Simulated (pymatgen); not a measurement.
# Site occupancy in a powder pattern: Ca for Sr in SrSeO₄

SrSeO₄, monoclinic, space group P2₁/c (No. 14), with a = 6.874 Å, b = 7.340 Å, c = 8.656 Å and β = 127.1°. Kinematic patterns for Co Kα radiation (1.7903 Å), with 30 %, 40 % and 50 % of the Sr atoms replaced at random by Ca. Each pattern is scaled to its strongest line.

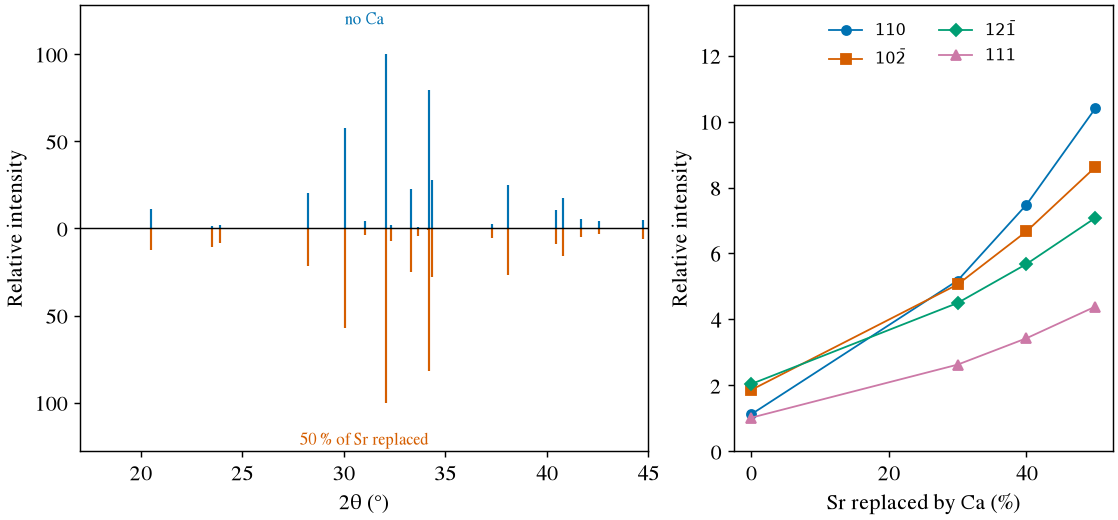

(110) at 23.51° changes most, from 1 % of the strongest line to 10 %. Ca has 20 electrons, Sr 38, so the site scatters X-rays less strongly, and lines in which it adds to or cancels the other atoms grow or fade. The cell was kept fixed, so the lines stay where they are; in a real solid solution the lattice constants would change too and shift them.

Unless a measurement is named, the values are calculated.

What the underlying runs cost (pymatgen, X-ray powder pattern, SrSeO4): 4 runs, 1.7 to 2.1 s each, on 1 thread of AMD EPYC 9R45 (Zen 5), shared host.
